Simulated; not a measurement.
# Al2O3 (R-3c):Cd_Al, thermodynamic levels from a 80-atom cell, part 2 of 2

Wanted: the transition levels of a substitutional impurity in Al2O3 (R-3c), from a cell of 80 host atoms with 1 Al taken out and 1 Cd put in.

Place-levels on PBEsol runs: charge-transition levels and formation energies with image-charge correction and potential alignment at the atomic sites; PAW set soft_1.

So far: Starting point; Charge states; place-levels, PBEsol.

## Step 3: place-levels, PBEsol (continued)

Levels between the charges placed, in eV above the valence top:

```csv
,gap (eV),(+1/0),(0/−1)
PBEsol,6.04,0.34,0.95
```

Corrections by state:

```csv
charge,moment (μB),image terms and alignment (eV),band filling (eV),ε used,"over the lowest of its charge, as the program ranks them, band filling apart (eV)"
+1,2.0,0.496,-,"principal values (9.66, 9.66, 11.75)",0.000
0,1.0,0.000,-,-,0.000
−1,0.0,-0.064,-,"principal values (9.66, 9.66, 11.75)",0.000
+1,0.0,0.486,-,"principal values (9.66, 9.66, 11.75)",0.151
```

The charged structures listed were also run neutral, and place-levels reads from each pair, by the potential or the spins, how wide the charge is by which they differ; that can be the carrier of either run.

```csv
charge,rms radius (Å),spread where it is widest against the cell (Å),wide from (Å),reading
+1,3.0,1.71,1.36,wide
−1,3.1,1.78,1.36,wide
```

The neutral runs of these pairs need not share the spin of the lowest neutral state, and very wide values only mean spread over the cell.

From the program's caveats on the states, each cut to its opening words:

- charge +1 (2 μB): it parts from the run at its places by a charge that spreads by about 1.7 Å along one vector (1.4 Å or more is wide), by its potential at epsilon [3.29, 3.29, [...]
- charge 0 (1 μB): its alignment with the host at atomic sites is doubtful: the mean over the far sites moves by -0.0558 eV from their farther parts to their nearer, more than [...]
- charge 0 (1 μB): its displacements don't fall off away from the defect: farther atoms stand 0.011 Å off the host's places
- charge −1: it parts from the run at its places by a charge that spreads by about 1.8 Å along one vector (1.4 Å or more is wide), by its potential at epsilon [3.29, 3.29, [...]
- charge −1: its alignment with the host at atomic sites is doubtful: the mean over the far sites moves by -0.0719 eV from their farther parts to their nearer, more than [...]
- charge −1: its displacements don't fall off away from the defect: farther atoms stand 0.013 Å off the host's places
- charge +1: it parts from the run at its places by a charge that spreads by about 1.7 Å along one vector (1.4 Å or more is wide), by the spins about the atoms, where the [...]

The host's formation energy from the elements is -3.093 eV per atom; it sets how far the chemical potentials can move.

Limit set by the element alone; other compounds of these elements are not counted. Chemical potentials from the elements' reference states: Al 0.00 eV, O -5.15 eV, Cd 0.00 eV. Formation energies (Al-rich), with the Fermi level at the valence top and at the conduction bottom (gap 6.04 eV):

```csv
charge,at valence top (eV),at conduction bottom (eV),correction included (eV)
+1,7.73,13.77,0.50
0,8.07,8.07,0.00
−1,9.03,2.99,-0.06
```

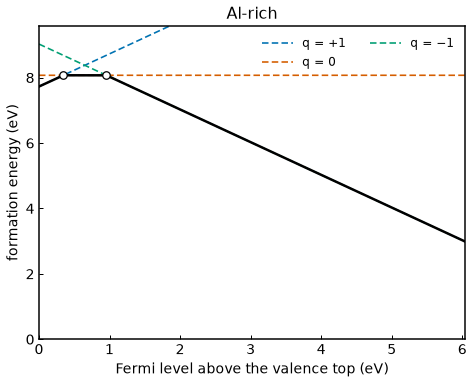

Formation energy against Fermi level; the thick line follows the lowest charge state and circles mark the transition levels.

Limit set by the element alone; other compounds of these elements are not counted. Chemical potentials from the elements' reference states: O 0.00 eV, Al -7.73 eV, Cd 0.00 eV. Formation energies (O-rich), with the Fermi level at the valence top and at the conduction bottom (gap 6.04 eV):

```csv
charge,at valence top (eV),at conduction bottom (eV),correction included (eV)
+1,0.00,6.04,0.50
0,0.34,0.34,0.00
−1,1.30,-4.74,-0.06
```

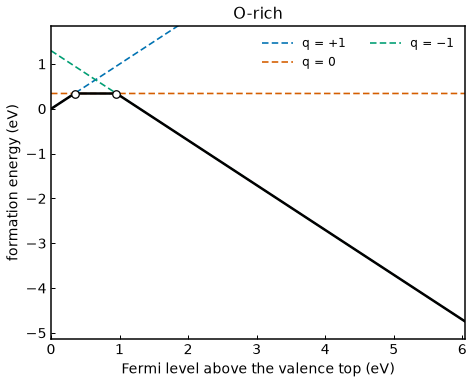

Formation energy against Fermi level; the thick line follows the lowest charge state and circles mark the transition levels.

The charge transition levels (eV, zero at the valence-band top of the host):

```csv
,conduction bottom,valence top
Cd_Al,6.04,0.00
```

```csv
,level,energy (eV)
Cd_Al,(+1/0),0.34
Cd_Al,(0/−1),0.95
```

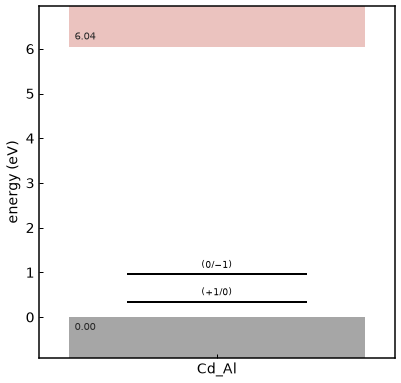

Charge transition levels. Shaded: valence and conduction bands.

## Step 4: Effect of the sampling

The relaxations' own energies give the levels at their sampling, for comparison.

Contents of levels.relax_mesh.yaml:

```yaml
host:
  run: host.relax.run
states: [qm1.relax.run, q0_M1.relax.run, qp1.relax.run, qp1_M2.relax.run]
chemical_potentials:
  Al:
    energy: -524.554572
    dataset: <sha256 of the dataset>
  Cd:
    energy: -8184.132561
    dataset: "<sha256 of the dataset>"
```

The run is started by

```sh
$ dft place-levels levels.relax_mesh.yaml -- --threads 4 --pin off --max-ram 7536MiB
```

Log:

```text
(+1/0) 0.374 eV above the valence edge, 5.663 eV under the conduction edge
(0/-1) 0.972 eV above the valence edge, 5.064 eV under the conduction edge
formation energy of charge +1: +7.684 eV with the Fermi level at the valence edge
formation energy of charge 0: +8.058 eV with the Fermi level at the valence edge
formation energy of charge -1: +9.030 eV with the Fermi level at the valence edge
  edges by pbesol, gap 6.036 eV; the host is sampled to repeats of 9.55 Å
[... the lines on each state left out ...]
```

The job ended after 0.15 s (4 threads of Arm Neoverse V1, shared host).

Levels between neighbouring charges, in eV above the valence top:

```csv
,gap (eV),(+1/0),(0/−1)
"one point at (¼, ¼, ¼)",6.04,0.37,0.97
a 2×2×2 shifted mesh,6.04,0.34,0.95
```

Going from one point at (¼, ¼, ¼) to a 2×2×2 shifted mesh moves the levels that carry no band-filling term by up to 0.03 eV and formation energies against the elements by up to 0.05 eV.

## Step 5: Summary of results

```
gap of the host                                                          : 6.04 eV (PBEsol)
level (plus 1/0)                                                         : 0.34 eV above the valence top
level (0/minus 1)                                                        : 0.95 eV above the valence top
lowest of the charges placed, just above the valence top (0.02 eV)       : +1
lowest of the charges placed, just below the conduction bottom (0.02 eV) : −1
lowest formation energy at mid-gap of the charges run, Al-rich           : 6.01 eV
lowest formation energy at mid-gap of the charges run, O-rich            : -1.72 eV
```

**Reading.** Of the charges placed (−1, 0 and +1), the lowest changes at 0.34 eV (+1/0) and 0.95 eV (0/−1) above the valence top, in a gap of 6.04 eV. (+1/0) lies nearer to a band edge than the share of the finite-size correction in it (0.50 eV), and that correction holds for a localised charge alone. Charges above +1 and below −1 were not placed, so these runs say nothing of levels that involve them. States placed: +1 at 2 μB and 0 μB; 0 at 1 μB; −1 at 0 μB. Other spin states or structures, where not listed, weren't placed. Cd is taken at its element; compounds, which aren't counted here, bound the chemical potentials and would shift these formation energies. Going from one point at (¼, ¼, ¼) to a 2×2×2 shifted mesh moves the levels that carry no band-filling term by up to 0.03 eV and formation energies against the elements by up to 0.05 eV. The program doubts the alignment of potentials for at least one state, a sign that the cell is small. Keep in mind: PBEsol makes the gap too small and tends to spread out bound carriers; where a gas molecule sets a chemical potential or the host's formation energy, its binding is uncorrected; spin–orbit coupling, which can matter with heavy atoms, is left out.

Comparison with the measured values:

```
                                                                                                 quantity  measured           PBEsol
band gap (least gap of the host; the measured gap is an optical one, which needn't be the least gap) (eV)       8.7  6.04 (-2.66 eV)
```

Measured values from pmc:5906618 (2018).

**Verdict.** The band gap is off by -2.66 eV: a clear miss. Local and semilocal functionals usually give gaps below the measured ones. An optical gap can lie under the band gap by the exciton's binding. Zero-point and thermal motion shift the measured gap.

[Logs are printed without paths, hosts, clocks, repeated set-up lines and the standing remarks that a program may print on its own settings, such as how far it seeks lower states.]

[Hosts, paths, dates, database ids (printed as entryN), source tags and the programs' standing remarks are cut or masked in the printed files.]

[Where a table of states has a column of steps, it counts the stored structures, which are thinned; the runs took as many ionic steps or more.]

[A defect's name tells the site on which it was built; relaxed atoms can leave that site.]

[For some hosts the program warned that the k-mesh of the response run may be too coarse for force constants and the static dielectric constant; such warnings are not shown here.]
